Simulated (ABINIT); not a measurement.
# Single-point calculation, with input and output: C

- system: C (4 atoms in the cell)
- method: Kohn-Sham DFT of a periodic cell, PBE, PseudoDojo NC SR PBE v0.5 stringent, no spin polarisation (ABINIT 10.8.3)

The structure derives from an entry of the Crystallography Open Database.

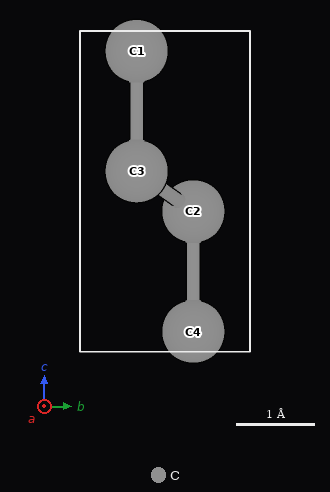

Fig. 1: The structure (ball-and-stick view of the cell of the calculation, along the a axis; atoms are numbered from 1 in the order of the input).

### Input
```
# Pseudopotentials
pp_dirpath "./"
pseudos "C.upf"

# Structure
acell 3*1.0 Angstrom
rprim
     2.5221000000     0.0000000000     0.0000000000
    -1.2610500000     2.1842026709     0.0000000000
     0.0000000000     0.0000000000     4.1186000000
ntypat 1
znucl 6
natom 4
typat 1 1 1 1
xcart
     2.3830391297     1.3758482828     7.2965868908
    -0.0000000002     2.7516965659     3.4050738824
     2.3830391297     1.3758482828     4.3779521345
    -0.0000000002     2.7516965659     0.4864391261

# Plane-wave basis
ecut 41.0

# k points
kptopt 1
ngkpt 12 12 7
nshiftk 1
shiftk 0.0 0.0 0.0

# Exchange and correlation
ixc 11

# Bands and occupations
nband 12
occopt 3
tsmear 0.05 eV

# SCF cycle
nstep 100
tolvrs 1.0e-10

# Output
iomode 3
prtwf 0
prteig 0
prtebands 0
enunit 1
prtden 1
prtvha 1
prtvclmb 1
prtpot 1
prtelf 1
```

Hardware: 1 thread of Arm Neoverse V1, 24 GiB of memory available, shared host.

Command:
```bash
abinit run.abi > log 2>&1
```

### What the program printed
```
.Version 10.8.3 of ABINIT
 Symmetries : space group P6_3/m m c (#194); Bravais hP (primitive hexag.)
================================================================================
 Values of the parameters that define the memory need of the present run
     intxc =       0    ionmov =       0      iscf =       7    lmnmax =       4
     lnmax =       4     mgfft =      48  mpssoang =       2    mqgrid =    3001
     natom =       4  nloc_mem =       1    nspden =       1   nspinor =       1
    nsppol =       1      nsym =      24    n1xccc =    2501    ntypat =       1
    occopt =       3   xclevel =       2
       mpw =        1941          nfft =       43200          nkpt =          76
================================================================================
================================================================================

--------------------------------------------------------------------------------
------------- Echo of variables that govern the present computation ------------
--------------------------------------------------------------------------------
 -outvars: echo values of preprocessed input variables --------
            acell      1.8897261259E+00  1.8897261259E+00  1.8897261259E+00 Bohr
              amu      1.20110000E+01
             ecut      4.10000000E+01 Hartree
           enunit           1
                       outvar_i_n : Printing only first  50 k-points.
              ixc          11
                       outvar_i_n : Printing only first  50 k-points.
         kptrlatt       12    0    0      0   12    0      0    0    7
          kptrlen      5.44811822E+01
            natom           4
            nband          12
            ngfft          30      30      48
             nkpt          76
            nstep         100
             nsym          24
           ntypat           1
                       prtocc : prtvol=0, do not print more k-points.
           occopt           3
        prtebands           0
           prteig           0
           prtelf           1
           prtpot           1
         prtvclmb           1
           prtvha           1
            prtwf           0
            rprim      2.5221000000E+00  0.0000000000E+00  0.0000000000E+00
                      -1.2610500000E+00  2.1842026709E+00  0.0000000000E+00
                       0.0000000000E+00  0.0000000000E+00  4.1186000000E+00
          spgroup         194
           tolvrs      1.00000000E-10
           tsmear      1.83746611E-03 Hartree
            typat      1  1  1  1
                       outvars : Printing only first  50 k-points.
           xangst      1.2610499996E+00  7.2806755623E-01  3.8611874981E+00
                      -4.1699364885E-10  1.4561351132E+00  1.8018874981E+00
                       1.2610499996E+00  7.2806755623E-01  2.3167124991E+00
                      -4.1699364885E-10  1.4561351132E+00  2.5741249914E-01
            xcart      2.3830391303E+00  1.3758482824E+00  7.2965868921E+00
                      -7.8800379257E-10  2.7516965663E+00  3.4050738811E+00
                       2.3830391303E+00  1.3758482824E+00  4.3779521358E+00
                      -7.8800379257E-10  2.7516965663E+00  4.8643912476E-01
             xred      6.6666666633E-01  3.3333333300E-01  9.3749999953E-01
                       3.3333333300E-01  6.6666666633E-01  4.3749999953E-01
                       6.6666666633E-01  3.3333333300E-01  5.6249999979E-01
                       3.3333333300E-01  6.6666666633E-01  6.2499999791E-02
            znucl        6.00000

================================================================================

 chkinp: Checking input parameters for consistency.

================================================================================
== DATASET  1 ==================================================================

--- !DatasetInfo
iteration_state: {dtset: 1, }
dimensions: {natom: 4, nkpt: 76, mband: 12, nsppol: 1, nspinor: 1, nspden: 1, mpw: 1941, }
cutoff_energies: {ecut:  41.0, pawecutdg:  -1.0, }
electrons: {nelect:   1.60000000E+01, charge:   0.00000000E+00, occopt:   3.00000000E+00, tsmear:   1.83746611E-03, }
meta: {optdriver: 0, ionmov: 0, optcell: 0, iscf: 7, paral_kgb: 0, }
...

 Exchange-correlation functional for the present dataset will be:
  GGA: Perdew-Burke-Ernzerhof functional - ixc=11
  J.P.Perdew, K.Burke, M.Ernzerhof, PRL 77, 3865 (1996)

 Real(R)+Recip(G) space primitive vectors, cartesian coordinates (Bohr,Bohr^-1):
 R(1)=  4.7660783  0.0000000  0.0000000  G(1)=  0.2098161  0.1211374  0.0000000
 R(2)= -2.3830391  4.1275449  0.0000000  G(2)=  0.0000000  0.2422748  0.0000000
 R(3)=  0.0000000  0.0000000  7.7830260  G(3)=  0.0000000  0.0000000  0.1284847
 Unit cell volume ucvol=  1.5310926E+02 bohr^3
 Angles (23,13,12)=  9.00000000E+01  9.00000000E+01  1.20000000E+02 degrees

 getcut: wavevector=  0.0000  0.0000  0.0000  ngfft=  30  30  48
         ecut(hartree)=     41.000   => boxcut(ratio)=   2.13962

--- Pseudopotential description ------------------------------------------------
- pspini: atom type   1  psp file is ./C.upf
12 -101130 1 -1 1248                          pspcod,pspxc,lmax,lloc,mmax
     nproj     2     2

   2.76061875E+02                                ecore*ucvol(ha*bohr**3)
--------------------------------------------------------------------------------

================================================================================

--- !BeginCycle
iteration_state: {dtset: 1, }
solver: {iscf: 7, nstep: 100, nline: 4, wfoptalg: 0, }
tolerances: {tolvrs: 1.00E-10, }
...

     iter   Etot(hartree)      deltaE(h)  residm     vres2
 ETOT  1  -24.041195731300    -2.404E+01 9.213E-02 7.862E+01
 ETOT  2  -24.070751049152    -2.956E-02 8.244E-02 3.284E-01
 ETOT  3  -24.070782214501    -3.117E-05 7.721E-03 1.122E-02
 ETOT  4  -24.070782998039    -7.835E-07 5.955E-03 2.311E-04
 ETOT  5  -24.070783010145    -1.211E-08 1.504E-03 5.426E-07
 ETOT  6  -24.070783010183    -3.861E-11 1.823E-03 2.439E-09
 ETOT  7  -24.070783010183    -1.030E-13 4.912E-04 2.148E-11

 At SCF step    7       vres2   =  2.15E-11 < tolvrs=  1.00E-10 =>converged.

 Compute ELF
--------------------------------------------------------------------------------

 Compute kinetic energy density

 Compute gradient of the electron density
 Electron Localization Function (ELF) [min:0;max:1]
)     Maximum=    9.4690E-01  at reduced coord.    0.6667    0.3333    0.7500
)     Minimum=    6.8712E-07  at reduced coord.    0.3333    0.6667    0.0625
   Integrated=    6.5568E+01

--------------------------------------------------------------------------------
 End of ELF section

 Cartesian components of stress tensor (hartree/bohr^3)
  sigma(1 1)=  1.68190300E-04  sigma(3 2)=  0.00000000E+00
  sigma(2 2)=  1.68190300E-04  sigma(3 1)=  0.00000000E+00
  sigma(3 3)= -6.76692378E-04  sigma(2 1)=  0.00000000E+00

--- !ResultsGS
iteration_state: {dtset: 1, }
comment   : Summary of ground state results
lattice_vectors:
- [  4.7660783,   0.0000000,   0.0000000, ]
- [ -2.3830391,   4.1275449,   0.0000000, ]
- [  0.0000000,   0.0000000,   7.7830260, ]
lattice_lengths: [   4.76608,    4.76608,    7.78303, ]
lattice_angles: [ 90.000,  90.000, 120.000, ] # degrees, (23, 13, 12)
lattice_volume:   1.5310926E+02
convergence: {deltae: -1.030E-13, res2:  2.148E-11, residm:  4.912E-04, diffor: null, }
etotal    :  -2.40707830E+01
entropy   :   0.00000000E+00
fermie    :   4.67801646E-01
cartesian_stress_tensor: # hartree/bohr^3
- [  1.68190300E-04,   0.00000000E+00,   0.00000000E+00, ]
- [  0.00000000E+00,   1.68190300E-04,   0.00000000E+00, ]
- [  0.00000000E+00,   0.00000000E+00,  -6.76692378E-04, ]
pressure_GPa:   3.3374E+00
xred      :
- [  6.6667E-01,   3.3333E-01,   9.3750E-01,  C]
- [  3.3333E-01,   6.6667E-01,   4.3750E-01,  C]
- [  6.6667E-01,   3.3333E-01,   5.6250E-01,  C]
- [  3.3333E-01,   6.6667E-01,   6.2500E-02,  C]
cartesian_forces: # hartree/bohr
- [ -2.71180966E-27,   8.87209621E-27,  -8.32778913E-04, ]
- [ -9.03936553E-28,  -8.87209621E-27,  -8.32778913E-04, ]
- [  3.61574621E-27,  -1.04377602E-26,   8.32778913E-04, ]
- [  0.00000000E+00,   1.04377602E-26,   8.32778913E-04, ]
force_length_stats: {min:   8.32778913E-04, max:   8.32778913E-04, mean:   8.32778913E-04, }
...

 Integrated electronic density in atomic spheres:
 ------------------------------------------------
 Atom  Sphere_radius  Integrated_density
    1        2.00000          4.70317956
    2        2.00000          4.70317956
    3        2.00000          4.70317956
    4        2.00000          4.70317956
================================================================================

 ----iterations are completed or convergence reached----

 Mean square residual over all n,k,spin=   51.515E-07; max=  49.119E-05
 reduced coordinates (array xred) for    4 atoms
       0.666666666333      0.333333332997      0.937499999533
       0.333333333000      0.666666666330      0.437499999533
       0.666666666333      0.333333332997      0.562499999791
       0.333333333000      0.666666666330      0.062499999791
 rms dE/dt=  3.7421E-03; max dE/dt=  6.4815E-03; dE/dt below (all hartree)
    1       0.000000000000     -0.000000000000      0.006481539953
    2      -0.000000000000      0.000000000000      0.006481539953
    3      -0.000000000000      0.000000000000     -0.006481539953
    4      -0.000000000000     -0.000000000000     -0.006481539953

 cartesian coordinates (angstrom) at end:
    1      1.26104999958301     0.72806755623183     3.86118749807506
    2     -0.00000000041699     1.45613511319849     1.80188749807506
    3      1.26104999958301     0.72806755623183     2.31671249913946
    4     -0.00000000041699     1.45613511319849     0.25741249913946

 cartesian forces (hartree/bohr) at end:
    1     -0.00000000000000     0.00000000000000    -0.00083277891328
    2     -0.00000000000000    -0.00000000000000    -0.00083277891328
    3      0.00000000000000    -0.00000000000000     0.00083277891328
    4      0.00000000000000     0.00000000000000     0.00083277891328
 frms,max,avg= 4.8080513E-04 8.3277891E-04   0.000E+00  0.000E+00  0.000E+00 h/b

 cartesian forces (eV/Angstrom) at end:
    1     -0.00000000000000     0.00000000000000    -0.04282321350065
    2     -0.00000000000000    -0.00000000000000    -0.04282321350065
    3      0.00000000000000    -0.00000000000000     0.04282321350065
    4      0.00000000000000     0.00000000000000     0.04282321350065
 frms,max,avg= 2.4723994E-02 4.2823214E-02   0.000E+00  0.000E+00  0.000E+00 e/A
 length scales=  1.889726125908  1.889726125908  1.889726125908 bohr
              =  1.000000000000  1.000000000000  1.000000000000 angstroms
 Fermi (or HOMO) energy (eV) =  12.72953   Average Vxc (eV)= -13.42559
 Eigenvalues (   eV  ) for nkpt=  76  k points:
 kpt#   1, nband= 12, wtk=  0.00099, kpt=  0.0000  0.0000  0.0000 (reduced coord)
 -11.21895   -5.37192   -3.12967    7.29776    7.29776   10.13082   10.58474   10.58474
  15.37846   15.37846   16.45245   18.27137
 prteigrs : prtvol=0 or 1, do not print more k-points.

--- !EnergyTerms
iteration_state     : {dtset: 1, }
comment             : Components of total free energy in Hartree
kinetic             :  1.69527996922795E+01
hartree             :  1.96859043991466E+00
xc                  : -8.68197761765342E+00
Ewald energy        : -2.55367483015335E+01
psp_core            :  1.80303841719766E+00
local_psp           : -9.44618808647168E+00
non_local_psp       : -1.13029755391649E+00
internal            : -2.40707830101833E+01
'-kT*entropy'       :  5.09656324663480E-17
total_energy        : -2.40707830101833E+01
total_energy_eV     : -6.54999373733294E+02
band_energy         :  7.71672102224113E-01
...

 Cartesian components of stress tensor (hartree/bohr^3)
  sigma(1 1)=  1.68190300E-04  sigma(3 2)=  0.00000000E+00
  sigma(2 2)=  1.68190300E-04  sigma(3 1)=  0.00000000E+00
  sigma(3 3)= -6.76692378E-04  sigma(2 1)=  0.00000000E+00

-Cartesian components of stress tensor (GPa)         [Pressure=  3.3374E+00 GPa]
- sigma(1 1)=  4.94832948E+00  sigma(3 2)=  0.00000000E+00
- sigma(2 2)=  4.94832947E+00  sigma(3 1)=  0.00000000E+00
- sigma(3 3)= -1.99089771E+01  sigma(2 1)=  0.00000000E+00

== END DATASET(S) ==============================================================
================================================================================

 -outvars: echo values of variables after computation  --------
            acell      1.8897261259E+00  1.8897261259E+00  1.8897261259E+00 Bohr
           etotal     -2.4070783010E+01
            fcart     -2.7118096599E-27  8.8720962104E-27 -8.3277891328E-04
                      -9.0393655330E-28 -8.8720962104E-27 -8.3277891328E-04
                       3.6157462132E-27 -1.0437760247E-26  8.3277891328E-04
                       0.0000000000E+00  1.0437760247E-26  8.3277891328E-04
            rprim      2.5221000000E+00  0.0000000000E+00  0.0000000000E+00
                      -1.2610500000E+00  2.1842026709E+00  0.0000000000E+00
                       0.0000000000E+00  0.0000000000E+00  4.1186000000E+00
           strten      1.6819030033E-04  1.6819030016E-04 -6.7669237751E-04
                       0.0000000000E+00  0.0000000000E+00  0.0000000000E+00
           xangst      1.2610499996E+00  7.2806755623E-01  3.8611874981E+00
                      -4.1699364885E-10  1.4561351132E+00  1.8018874981E+00
                       1.2610499996E+00  7.2806755623E-01  2.3167124991E+00
                      -4.1699364885E-10  1.4561351132E+00  2.5741249914E-01
             xred      6.6666666633E-01  3.3333333300E-01  9.3749999953E-01
                       3.3333333300E-01  6.6666666633E-01  4.3749999953E-01
                       6.6666666633E-01  3.3333333300E-01  5.6249999979E-01
                       3.3333333300E-01  6.6666666633E-01  6.2499999791E-02
 Calculation completed.
```

### Results in brief

```json
{"quantity": "outcome", "value": "converged"}
{"quantity": "space group (tolerance 0.01 Å)", "value": "P6₃/mmc (194)"}
{"quantity": "electrons treated", "value": "16"}
{"quantity": "free energy", "value": "−654.9994 eV"}
{"quantity": "Fermi energy", "value": "12.730 eV"}
{"quantity": "gap on the k-point mesh", "value": "3.43 eV"}
{"quantity": "pressure", "value": "3.34 GPa"}
{"quantity": "largest force (length of the vector)", "value": "0.043 eV/Å"}
{"quantity": "wall time", "value": "35 s"}
{"quantity": "peak memory", "value": "0.09 GiB"}
```
